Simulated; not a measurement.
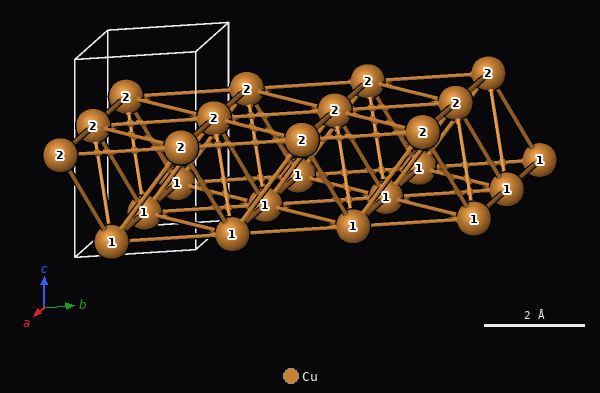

*The structure as given in the input (ball-and-stick view of the cell of the calculation, repeated 3 × 4 × 1, seen slightly off an axis; atoms are numbered from 1 in the order of the input).*

Near neighbours in the crystal (not all of them lie inside the picture): Cu has 12 Cu at 2.52 Å.

# Elastic-constant calculation, with input and output: Cu

Cu (P6₃/mmc, 2 atoms in the cell), computed with DFT, PBEsol, all-electron LAPW, scalar-relativistic; elastic constants from stresses of strained cells, no spin polarisation.

The structure derives from a Materials Project entry. It belongs to a series of runs on one base structure; here: ions clamped. Figures and captions count atoms from 1; the log counts them from 0 in places.

### Input file
```yaml
crystal:
  lattice:
    - [2.52020149954, 0.0, 0.0]
    - [-1.26010074977, 2.18255852126, 0.0]
    - [0.0, 0.0, 4.11784368627]
  atoms:
    - { symbol: Cu, position: [0.333333333333, 0.666666666667, 0.25] }
    - { symbol: Cu, position: [0.666666666667, 0.333333333333, 0.75] }
kpoints:
  mp_grid: { grid: [18, 18, 10] }
scf:
  occupations: { method: fermi_dirac, width: 0.05 }
hamiltonian:
  xc: pbesol
  pseudopotentials: { kind: all_electron, lapw: { basis_error: 0.001 } }
elastic:
  mode: clamped_ion
  stencil: two_point
  amplitude: 0.005
```

Command:
```bash
dft run input.yaml --threads 1 --pin off --max-ram 2560MiB --backend cpu --events-out ev --progress --plain --runs-dir out
```

### What the program printed
```
LAPW: plane waves up to 9.265 Å⁻¹, error target 1.0e-3 eV per atom; small_component_spin mean_spin; Cu in spheres of 1.222 Å, 19 of its electrons in bands, Dirac shells [] (how accurate: hamiltonian.pseudopotentials.lapw.basis_error, Limitations)
Engine: dft, aarch64-unknown-linux-gnu
Pseudopotentials: kind: all_electron
Pseudopotential: Cu, LAPW, valence charge 19, lapw/all_electron/scalar/gaussian/Cu, Koelling and Harmon's equation, gaussian nucleus
Functional definition: PBEsol
  exchange = pbesol_x
  correlation = pbesol_c
Crystal: 2 atoms, lattice volume = 22.650 Å³
Basis set: ecut = 327.0748387222479 eV, 313 PW (Γ), exchange–correlation at level 2
Bands: 23, of which v1, the nominal top of the filled ones, is band 19 counted from 1 (18 counted from 0)
Symmetry: 24 space group operations
Space group: P63/mmc (ITA 194), of the structure as read, at distance tolerance 2.8e-5 Å
k-points: 222 of 3240
Non-local potential: Cu, projectors of the file, none
Initial density: superposition of atomic densities (chi_scale 0.1, normalization cell)
Initial wavefunctions: plane waves of lowest kinetic energy (no species holds an atomic orbital)
Functional: x = pbesol(κ = 0.804, μ = 0.12345679012345678), c = pbesol(β = 0.046)
iter 1 solved again at ethr=1.03e-3 eV; its pass at ethr=1.00e-1 eV (dr2=3.90e-1 eV) is discarded
SCF iter   1: F=—  HF=-89997.783309 eV  |F-HF|=—  |Δ(HF+E_count)|=         —  Δρ=5.95e-2  dr2=3.91e-1  ethr=1.03e-3  ⟨swp⟩=2.2  Hψ=35584  notcnv=0
preconditioner: auto → none  [metal: Δε(μ)=0.002 eV  Ē_g=10.225 eV  σ=0.050 eV  W_gap=0.01  n_scr=8 (ndim 8)  ℏωp=36.6 eV  f_vac=0.000  D(μ)=1.23/eV (n_scr^D=10)  sad-step TF]
SCF iter   2: F=—  HF=-89999.196542 eV  |F-HF|=—  |Δ(HF+E_count)|=    1.41e0  Δρ=2.76e-2  dr2=6.29e-2  ethr=1.03e-3  ⟨swp⟩=3.0  Hψ=18480  notcnv=0
iter 3 solved again at ethr=4.86e-6 eV; its pass at ethr=1.66e-4 eV (dr2=1.85e-3 eV) is discarded
SCF iter   3: F=—  HF=-89995.923461 eV  |F-HF|=—  |Δ(HF+E_count)|=    3.27e0  Δρ=3.30e-3  dr2=1.85e-3  ethr=4.86e-6  ⟨swp⟩=2.0  Hψ=28449  notcnv=0
SCF iter   4: F=—  HF=-89995.790136 eV  |F-HF|=—  |Δ(HF+E_count)|=   1.33e-1  Δρ=6.06e-3  dr2=4.29e-3  ethr=4.86e-6  ⟨swp⟩=3.0  Hψ=17784  notcnv=0
SCF iter   5: F=—  HF=-89995.777945 eV  |F-HF|=—  |Δ(HF+E_count)|=   1.22e-2  Δρ=7.06e-4  dr2=6.14e-5  ethr=4.86e-6  ⟨swp⟩=2.9  Hψ=15095  notcnv=0
SCF iter   6: F=—  HF=-89995.777874 eV  |F-HF|=—  |Δ(HF+E_count)|=   7.09e-5  Δρ=2.39e-5  dr2=7.75e-8  ethr=1.62e-7  ⟨swp⟩=2.0  Hψ=14508  notcnv=0
SCF iter   7: F=—  HF=-89995.777874 eV  |F-HF|=—  |Δ(HF+E_count)|=   4.17e-8  Δρ=1.99e-6  dr2=5.03e-10  ethr=2.04e-10  ⟨swp⟩=2.9  Hψ=16144  notcnv=0
SCF iter   8: F=—  HF=-89995.777874 eV  |F-HF|=—  |Δ(HF+E_count)|=   8.40e-9  Δρ=1.86e-7  dr2=4.38e-12  ethr=1.69e-12 (applied; sched 1.32e-12)  ⟨swp⟩=3.0  Hψ=16978  notcnv=0
SCF iter   9: F=—  HF=-89995.777874 eV  |F-HF|=—  |Δ(HF+E_count)|=  3.06e-10  Δρ=8.58e-9  dr2=1.15e-14  ethr=1.43e-12 (applied; sched 1.00e-12)  ⟨swp⟩=2.0  Hψ=14508  notcnv=0
SCF iter  10: F=-89995.777874 eV  HF=-89995.777874 eV  |F-HF|=1.46e-11  |Δ(HF+E_count)|=  7.28e-11  Δρ=9.41e-10  dr2=9.12e-17  ethr=1.43e-12 (applied; sched 1.00e-12)  ⟨swp⟩=2.0  Hψ=14508  notcnv=0
SCF 1 converged in 10 iterations: F = -89995.777874 eV  dr2 = 9.12e-17
Crystal: 2 atoms, lattice volume = 22.537 Å³
Basis set: ecut = 328.169651173524 eV, 313 PW (Γ), exchange–correlation at level 2
Symmetry: 8 space group operations
k-points: 546 of 3240
Initial density: handed on by an earlier stage of this run
Initial wavefunctions: plane waves of lowest kinetic energy (no species holds an atomic orbital; no wavefunctions were taken with the density)
iter 1 solved again at ethr=2.60e-8 eV; its pass at ethr=1.00e-1 eV (dr2=9.87e-6 eV) is discarded
SCF iter   1: F=—  HF=-89995.777416 eV  |F-HF|=—  |Δ(HF+E_count)|=         —  Δρ=2.29e-4  dr2=1.06e-5  ethr=2.60e-8  ⟨swp⟩=5.3  Hψ=118206  notcnv=0
preconditioner: auto → none  [metal: Δε(μ)=0.006 eV  Ē_g=11.247 eV  σ=0.050 eV  W_gap=0.03  n_scr=8 (ndim 8)  ℏωp=36.7 eV  f_vac=0.000  D(μ)=0.94/eV (n_scr^D=2)]
SCF iter   2: F=—  HF=-89995.777412 eV  |F-HF|=—  |Δ(HF+E_count)|=   3.85e-6  Δρ=8.66e-5  dr2=1.57e-6  ethr=2.60e-8  ⟨swp⟩=2.0  Hψ=35642  notcnv=0
SCF iter   3: F=—  HF=-89995.777413 eV  |F-HF|=—  |Δ(HF+E_count)|=   1.06e-6  Δρ=6.39e-5  dr2=5.27e-7  ethr=4.12e-9  ⟨swp⟩=2.2  Hψ=35775  notcnv=0
iter 4 solved again at ethr=1.12e-11 eV; its pass at ethr=1.39e-9 eV (dr2=4.27e-9 eV) is discarded
SCF iter   4: F=—  HF=-89995.777411 eV  |F-HF|=—  |Δ(HF+E_count)|=   2.74e-6  Δρ=6.21e-6  dr2=4.29e-9  ethr=1.12e-11  ⟨swp⟩=2.6  Hψ=63601  notcnv=0
SCF iter   5: F=—  HF=-89995.777411 eV  |F-HF|=—  |Δ(HF+E_count)|=   3.57e-9  Δρ=5.47e-7  dr2=2.93e-11  ethr=1.12e-11  ⟨swp⟩=2.0  Hψ=35642  notcnv=0
SCF iter   6: F=—  HF=-89995.777411 eV  |F-HF|=—  |Δ(HF+E_count)|=  1.02e-10  Δρ=8.92e-8  dr2=6.59e-13  ethr=1.43e-12 (applied; sched 1.00e-12)  ⟨swp⟩=2.0  Hψ=35642  notcnv=0
SCF iter   7: F=-89995.777411 eV  HF=-89995.777411 eV  |F-HF|=1.89e-10  |Δ(HF+E_count)|=  7.28e-11  Δρ=1.05e-8  dr2=8.92e-15  ethr=1.43e-12 (applied; sched 1.00e-12)  ⟨swp⟩=2.0  Hψ=35642  notcnv=0
SCF 2 converged in 7 iterations: F = -89995.777411 eV  dr2 = 8.92e-15
Crystal: 2 atoms, lattice volume = 22.763 Å³
Basis set: ecut = 325.98911186823585 eV, 313 PW (Γ), exchange–correlation at level 2
iter 1 solved again at ethr=4.06e-8 eV; its pass at ethr=1.00e-1 eV (dr2=1.54e-5 eV) is discarded
SCF iter   1: F=—  HF=-89995.777439 eV  |F-HF|=—  |Δ(HF+E_count)|=         —  Δρ=2.30e-4  dr2=1.10e-5  ethr=4.06e-8  ⟨swp⟩=5.2  Hψ=117093  notcnv=0
preconditioner: auto → none  [metal: Δε(μ)=0.003 eV  Ē_g=11.150 eV  σ=0.050 eV  W_gap=0.01  n_scr=8 (ndim 8)  ℏωp=36.5 eV  f_vac=0.000  D(μ)=0.91/eV (n_scr^D=2)]
SCF iter   2: F=—  HF=-89995.777435 eV  |F-HF|=—  |Δ(HF+E_count)|=   3.82e-6  Δρ=8.64e-5  dr2=1.59e-6  ethr=2.89e-8  ⟨swp⟩=2.0  Hψ=35646  notcnv=0
SCF iter   3: F=—  HF=-89995.777436 eV  |F-HF|=—  |Δ(HF+E_count)|=   9.10e-7  Δρ=6.44e-5  dr2=5.65e-7  ethr=4.18e-9  ⟨swp⟩=2.2  Hψ=35784  notcnv=0
iter 4 solved again at ethr=1.22e-11 eV; its pass at ethr=1.49e-9 eV (dr2=4.62e-9 eV) is discarded
SCF iter   4: F=—  HF=-89995.777433 eV  |F-HF|=—  |Δ(HF+E_count)|=   2.66e-6  Δρ=6.34e-6  dr2=4.63e-9  ethr=1.22e-11  ⟨swp⟩=2.6  Hψ=63273  notcnv=0
SCF iter   5: F=—  HF=-89995.777433 eV  |F-HF|=—  |Δ(HF+E_count)|=   4.98e-9  Δρ=5.45e-7  dr2=2.99e-11  ethr=1.22e-11  ⟨swp⟩=2.0  Hψ=35646  notcnv=0
SCF iter   6: F=—  HF=-89995.777433 eV  |F-HF|=—  |Δ(HF+E_count)|=  5.82e-11  Δρ=9.06e-8  dr2=6.73e-13  ethr=1.44e-12 (applied; sched 1.00e-12)  ⟨swp⟩=2.0  Hψ=35646  notcnv=0
SCF iter   7: F=-89995.777433 eV  HF=-89995.777433 eV  |F-HF|=1.46e-11  |Δ(HF+E_count)|=  2.91e-11  Δρ=1.03e-8  dr2=8.50e-15  ethr=1.44e-12 (applied; sched 1.00e-12)  ⟨swp⟩=2.0  Hψ=35646  notcnv=0
SCF 3 converged in 7 iterations: F = -89995.777433 eV  dr2 = 8.50e-15
iter 1 solved again at ethr=4.57e-8 eV; its pass at ethr=1.00e-1 eV (dr2=1.74e-5 eV) is discarded
SCF iter   1: F=—  HF=-89995.777330 eV  |F-HF|=—  |Δ(HF+E_count)|=         —  Δρ=2.71e-4  dr2=1.50e-5  ethr=4.57e-8  ⟨swp⟩=5.1  Hψ=47435  notcnv=0
preconditioner: auto → none  [metal: Δε(μ)=0.039 eV  Ē_g=11.242 eV  σ=0.050 eV  W_gap=0.19  n_scr=8 (ndim 8)  ℏωp=36.7 eV  f_vac=0.000  D(μ)=0.89/eV (n_scr^D=2)]
SCF iter   2: F=—  HF=-89995.777325 eV  |F-HF|=—  |Δ(HF+E_count)|=   5.31e-6  Δρ=1.09e-4  dr2=2.51e-6  ethr=3.95e-8  ⟨swp⟩=2.0  Hψ=14509  notcnv=0
SCF iter   3: F=—  HF=-89995.777327 eV  |F-HF|=—  |Δ(HF+E_count)|=   2.04e-6  Δρ=5.55e-5  dr2=3.54e-7  ethr=6.61e-9  ⟨swp⟩=2.0  Hψ=14510  notcnv=0  recentre
iter 4 solved again at ethr=2.74e-12 eV; its pass at ethr=9.33e-10 eV (dr2=1.04e-9 eV) is discarded
SCF iter   4: F=—  HF=-89995.777324 eV  |F-HF|=—  |Δ(HF+E_count)|=   3.27e-6  Δρ=3.37e-6  dr2=1.05e-9  ethr=2.74e-12  ⟨swp⟩=2.8  Hψ=27273  notcnv=0
SCF iter   5: F=—  HF=-89995.777324 eV  |F-HF|=—  |Δ(HF+E_count)|=  2.18e-10  Δρ=2.83e-7  dr2=8.17e-12  ethr=2.74e-12  ⟨swp⟩=2.6  Hψ=14683  notcnv=0
SCF iter   6: F=—  HF=-89995.777324 eV  |F-HF|=—  |Δ(HF+E_count)|=  1.46e-10  Δρ=2.73e-8  dr2=6.17e-14  ethr=1.43e-12 (applied; sched 1.00e-12)  ⟨swp⟩=2.0  Hψ=14509  notcnv=0
SCF iter   7: F=-89995.777324 eV  HF=-89995.777324 eV  |F-HF|=0.00e0  |Δ(HF+E_count)|=  1.02e-10  Δρ=4.66e-9  dr2=2.06e-15  ethr=1.43e-12 (applied; sched 1.00e-12)  ⟨swp⟩=2.0  Hψ=14509  notcnv=0
SCF 4 converged in 7 iterations: F = -89995.777324 eV  dr2 = 2.06e-15
iter 1 solved again at ethr=4.32e-8 eV; its pass at ethr=1.00e-1 eV (dr2=1.64e-5 eV) is discarded
SCF iter   1: F=—  HF=-89995.777385 eV  |F-HF|=—  |Δ(HF+E_count)|=         —  Δρ=2.68e-4  dr2=1.51e-5  ethr=4.32e-8  ⟨swp⟩=5.2  Hψ=47481  notcnv=0
preconditioner: auto → none  [metal: Δε(μ)=0.019 eV  Ē_g=11.165 eV  σ=0.050 eV  W_gap=0.09  n_scr=8 (ndim 8)  ℏωp=36.5 eV  f_vac=0.000  D(μ)=0.95/eV (n_scr^D=2)]
SCF iter   2: F=—  HF=-89995.777380 eV  |F-HF|=—  |Δ(HF+E_count)|=   5.31e-6  Δρ=1.07e-4  dr2=2.48e-6  ethr=3.97e-8  ⟨swp⟩=2.0  Hψ=14511  notcnv=0
SCF iter   3: F=—  HF=-89995.777382 eV  |F-HF|=—  |Δ(HF+E_count)|=   2.01e-6  Δρ=5.90e-5  dr2=4.28e-7  ethr=6.53e-9  ⟨swp⟩=2.0  Hψ=14511  notcnv=0  recentre
iter 4 solved again at ethr=2.60e-12 eV; its pass at ethr=1.13e-9 eV (dr2=9.88e-10 eV) is discarded
SCF iter   4: F=—  HF=-89995.777378 eV  |F-HF|=—  |Δ(HF+E_count)|=   3.35e-6  Δρ=3.33e-6  dr2=9.96e-10  ethr=2.60e-12  ⟨swp⟩=2.9  Hψ=27282  notcnv=0
SCF iter   5: F=—  HF=-89995.777378 eV  |F-HF|=—  |Δ(HF+E_count)|=   2.21e-9  Δρ=2.60e-7  dr2=6.50e-12  ethr=2.60e-12  ⟨swp⟩=2.7  Hψ=14725  notcnv=0
SCF iter   6: F=—  HF=-89995.777378 eV  |F-HF|=—  |Δ(HF+E_count)|=  1.16e-10  Δρ=2.91e-8  dr2=6.36e-14  ethr=1.44e-12 (applied; sched 1.00e-12)  ⟨swp⟩=2.0  Hψ=14511  notcnv=0
SCF iter   7: F=-89995.777378 eV  HF=-89995.777378 eV  |F-HF|=2.91e-11  |Δ(HF+E_count)|=  1.46e-11  Δρ=3.49e-9  dr2=1.10e-15  ethr=1.44e-12 (applied; sched 1.00e-12)  ⟨swp⟩=2.0  Hψ=14511  notcnv=0
SCF 5 converged in 7 iterations: F = -89995.777378 eV  dr2 = 1.10e-15
Basis set: ecut = 327.0762015411739 eV, 313 PW (Γ), exchange–correlation at level 2
Symmetry: 4 space group operations
k-points: 866 of 3240
iter 1 solved again at ethr=9.84e-9 eV; its pass at ethr=1.00e-1 eV (dr2=3.74e-6 eV) is discarded
SCF iter   1: F=—  HF=-89995.777815 eV  |F-HF|=—  |Δ(HF+E_count)|=         —  Δρ=1.21e-4  dr2=2.06e-6  ethr=9.84e-9  ⟨swp⟩=5.7  Hψ=192622  notcnv=0
preconditioner: auto → none  [metal: Δε(μ)=0.006 eV  Ē_g=11.191 eV  σ=0.050 eV  W_gap=0.03  n_scr=8 (ndim 8)  ℏωp=36.6 eV  f_vac=0.000  D(μ)=0.92/eV (n_scr^D=2)]
SCF iter   2: F=—  HF=-89995.777815 eV  |F-HF|=—  |Δ(HF+E_count)|=   5.63e-7  Δρ=5.74e-5  dr2=4.50e-7  ethr=5.43e-9  ⟨swp⟩=2.0  Hψ=56529  notcnv=0
iter 3 solved again at ethr=1.86e-12 eV; its pass at ethr=1.18e-9 eV (dr2=7.07e-10 eV) is discarded
SCF iter   3: F=—  HF=-89995.777815 eV  |F-HF|=—  |Δ(HF+E_count)|=   9.20e-8  Δρ=2.70e-6  dr2=7.05e-10  ethr=1.86e-12  ⟨swp⟩=2.6  Hψ=98928  notcnv=0
SCF iter   4: F=—  HF=-89995.777815 eV  |F-HF|=—  |Δ(HF+E_count)|=  1.46e-10  Δρ=2.21e-6  dr2=5.07e-10  ethr=1.86e-12  ⟨swp⟩=3.0  Hψ=65827  notcnv=0
SCF iter   5: F=—  HF=-89995.777815 eV  |F-HF|=—  |Δ(HF+E_count)|=   4.12e-9  Δρ=4.88e-7  dr2=2.35e-11  ethr=1.58e-12 (applied; sched 1.33e-12)  ⟨swp⟩=2.6  Hψ=57592  notcnv=0
SCF iter   6: F=—  HF=-89995.777815 eV  |F-HF|=—  |Δ(HF+E_count)|=  5.82e-11  Δρ=6.20e-8  dr2=3.57e-13  ethr=1.43e-12 (applied; sched 1.00e-12)  ⟨swp⟩=2.0  Hψ=56529  notcnv=0
SCF iter   7: F=-89995.777815 eV  HF=-89995.777815 eV  |F-HF|=4.37e-11  |Δ(HF+E_count)|=  1.02e-10  Δρ=8.59e-9  dr2=4.09e-14  ethr=1.43e-12 (applied; sched 1.00e-12)  ⟨swp⟩=2.0  Hψ=56529  notcnv=0
SCF 6 converged in 7 iterations: F = -89995.777815 eV  dr2 = 4.09e-14
iter 1 solved again at ethr=1.05e-8 eV; its pass at ethr=1.00e-1 eV (dr2=3.98e-6 eV) is discarded
SCF iter   1: F=—  HF=-89995.777815 eV  |F-HF|=—  |Δ(HF+E_count)|=         —  Δρ=1.21e-4  dr2=2.06e-6  ethr=1.05e-8  ⟨swp⟩=5.7  Hψ=192226  notcnv=0
SCF iter   2: F=—  HF=-89995.777815 eV  |F-HF|=—  |Δ(HF+E_count)|=   5.63e-7  Δρ=5.74e-5  dr2=4.50e-7  ethr=5.43e-9  ⟨swp⟩=2.0  Hψ=56529  notcnv=0
iter 3 solved again at ethr=1.86e-12 eV; its pass at ethr=1.18e-9 eV (dr2=7.05e-10 eV) is discarded
SCF iter   3: F=—  HF=-89995.777815 eV  |F-HF|=—  |Δ(HF+E_count)|=   9.18e-8  Δρ=2.69e-6  dr2=7.02e-10  ethr=1.86e-12  ⟨swp⟩=2.6  Hψ=98947  notcnv=0
SCF iter   4: F=—  HF=-89995.777815 eV  |F-HF|=—  |Δ(HF+E_count)|=  2.91e-11  Δρ=2.21e-6  dr2=5.08e-10  ethr=1.85e-12  ⟨swp⟩=3.0  Hψ=65825  notcnv=0
SCF iter   5: F=—  HF=-89995.777815 eV  |F-HF|=—  |Δ(HF+E_count)|=   3.93e-9  Δρ=4.82e-7  dr2=2.30e-11  ethr=1.58e-12 (applied; sched 1.34e-12)  ⟨swp⟩=2.7  Hψ=57635  notcnv=0
SCF iter   6: F=—  HF=-89995.777815 eV  |F-HF|=—  |Δ(HF+E_count)|=  7.28e-11  Δρ=6.09e-8  dr2=3.32e-13  ethr=1.43e-12 (applied; sched 1.00e-12)  ⟨swp⟩=2.0  Hψ=56529  notcnv=0
SCF iter   7: F=-89995.777815 eV  HF=-89995.777815 eV  |F-HF|=2.91e-11  |Δ(HF+E_count)|=  4.37e-11  Δρ=5.41e-9  dr2=4.40e-15  ethr=1.43e-12 (applied; sched 1.00e-12)  ⟨swp⟩=2.0  Hψ=56529  notcnv=0
SCF 7 converged in 7 iterations: F = -89995.777815 eV  dr2 = 4.40e-15
SCF converged after 10 iterations
Free energy (F): -89995.777874 eV
Harris-Foulkes:  -89995.777874 eV  (|F-HF|=1.46e-11)
Internal energy: -89995.770465 eV  (E = F + TS)
E sigma→0 (E₀):  -89995.774170 eV
Entropy (-TS):   -0.007410 eV (-3.705 meV/atom)
Fermi energy:    17.273248 eV
--- Per-component energies (eV) ---
  E_band       = -698.125049
  E_kinetic    = 91532.685209
  E_xc         = -3607.204020
  E_electrostatic = -177921.251654  (all electrons and nuclei)
  E_smearing   = -0.007410  (= −TS)
  E_closure    = 0.000000  (closes the sum)
  E_atoms      = -89987.119702  (free atoms, spherical and without spin; not in F)
  Σ components = -89995.777874   (vs F -89995.777874, Δ=0.00e0)
  Basis errors (estimates in eV, not in F): energy 2.2e-4 per atom: plane waves 2.1e-4 (1.1e-4 summed), levels above the bands 1.3e-65, relativity 1.1e-8, radial functions 2.9e-6, core shells 6.3e-11; eigenvalues (radial functions only) 3.4e-7; not estimated: angular momenta, meshes, grids; target (lapw.basis_error) 1.0e-3; muffin-tin radii Cu 1.222 Å
--- Forces (eV/Å), atoms counted from 1 ---
  atom   1  Cu    -0.00000000     0.00000000     0.00000000
  atom   2  Cu    -0.00000000    -0.00000000     0.00000000
  max |Σ_I F_I| component: 2.31e-18 eV/Å
--- Stress (GPa, compression-positive) ---
        0.007466      -0.000000       0.000000
       -0.000000       0.007466       0.000000
        0.000000       0.000000       0.027028
  P = ⅓ Tr σ = 0.0140 GPa (0.140 kbar)
--- Band table (eV; the first three rows and the last of 222) ---
  k-point 0: bands = ["-95.0156", "-94.9983", "-52.5986", "-52.4894", "-52.4894", "-52.4706", "-52.4703", "-52.4703", "7.5680", "11.9803", "14.1930", "14.2633", "14.2633", "14.4889", "14.4889", "14.7990", "14.7990", "15.6053", "15.6053", "16.1207", "21.2756", "39.0143", "39.6385"]
  k-point 1: bands = ["-95.0152", "-94.9987", "-52.5954", "-52.4889", "-52.4889", "-52.4738", "-52.4708", "-52.4708", "7.6621", "11.9231", "14.1736", "14.2444", "14.2444", "14.4696", "14.4696", "14.8437", "14.8437", "15.6002", "15.6002", "15.7060", "21.9279", "39.0213", "39.7332"]
  k-point 2: bands = ["-95.0140", "-94.9999", "-52.5864", "-52.4876", "-52.4876", "-52.4829", "-52.4721", "-52.4721", "7.9415", "11.7086", "14.1193", "14.2085", "14.2085", "14.4176", "14.4176", "14.9160", "14.9546", "14.9546", "15.5809", "15.5809", "23.4710", "37.8611", "39.0979"]
  k-point 221: bands = ["-94.9939", "-94.9939", "-52.5735", "-52.5735", "-52.5484", "-52.5484", "-52.4965", "-52.4965", "13.2385", "13.2385", "13.3426", "13.3426", "13.9027", "13.9027", "14.7916", "14.7916", "15.6331", "15.6331", "21.4410", "21.4410", "22.9813", "22.9813", "24.4748"]
--- Elastic constants: 3 strain directions × 2 members + reference (group order 24) ---
  dense FFT box of the reference and of every strained cell: 16×16×30
  strains applied: 11, 33, 23; error gains: componentwise 1.00 (the most a stress slope's error grows in a printed constant), spectral 1.41 (1 for all six strains in a standard setting)
  C = ∂σ_k/∂η_j (tension-positive GPa; Voigt order 11 22 33 23 13 12):
       256.010    140.346    101.861      0.000      0.000      0.000
       140.346    256.010    101.861      0.000      0.000      0.000
       101.954    101.954    296.129      0.000      0.000     -0.000
         0.000      0.000      0.000     33.849     -0.000      0.000
         0.000      0.000      0.000     -0.000     33.849      0.000
        -0.000      0.000      0.000      0.000      0.000     57.832
  reference stress σ⁰ (GPa):     -0.007     -0.007     -0.027      0.000      0.000      0.000
  no Pulay correction (none for the plane-wave cutoff is built on LAPW): the batch's stresses and constants are at fixed plane waves
  C* (energy form; C + prestress term) asymmetry max|C*_kj − C*_jk| = 7.416e-2 GPa — a small one proves nothing (zero by symmetry where the batch's group is 432, −43m or m−3m); a large one is finite-difference/SCF noise where every solve meets its electron count
  moduli (Voigt/Reuss/Hill, GPa): K = 166.27/166.27/166.27   G = 56.04/48.08/52.06   E = 141.42   ν = 0.358
  mechanically stable: yes (min eigenvalue of sym C = 33.85 GPa)
  where every solve meets its electron count the energy-path curvature estimates C_jj along a normal strain and C_jj − ¼(σ⁰_aa + σ⁰_bb) along a shear (ab), closely only under elastic.basis: deformed
  strain η (Voigt 11):  stress-route row diagonal C_11 = 256.01 GPa, energy-path curvature d²(F+E_count)/dδ²/Ω₀ = 256.04 GPa
         δ    σ_11 (GPa)             F (eV)   n_scf  n_hpsi   n_pw
    -5.000e-3      -1.3132      -89995.7774106       7  365910    316
     5.000e-3       1.2469      -89995.7774333       7  364494    316
  strain η (Voigt 33):  stress-route row diagonal C_33 = 296.13 GPa, energy-path curvature d²(F+E_count)/dδ²/Ω₀ = 296.10 GPa
         δ    σ_33 (GPa)             F (eV)   n_scf  n_hpsi   n_pw
    -5.000e-3      -1.5422      -89995.7773239       7  149760    316
     5.000e-3       1.4191      -89995.7773784       7  149866    316
  strain η (Voigt 23):  stress-route row diagonal C_44 = 33.85 GPa, energy-path curvature d²(F+E_count)/dδ²/Ω₀ = 33.79 GPa
         δ    σ_23 (GPa)             F (eV)   n_scf  n_hpsi   n_pw
    -5.000e-3      -0.1692      -89995.7778147       7  593548    316
     5.000e-3       0.1692      -89995.7778147       7  593226    316
```

### Summary

- outcome: converged
- space group (tolerance 0.01 Å): P6₃/mmc (194)
- electrons in bands (core shells apart): 38
- free energy: −89995.7779 eV
- Fermi energy: 17.273 eV
- pressure: 0.01 GPa
- largest force (length of the vector): under 0.001 eV/Å
- hardware: 1 thread of Arm Neoverse V2, 24 GiB of memory available, shared host
- wall time: 8.7 min
- peak memory: 1.9 GiB
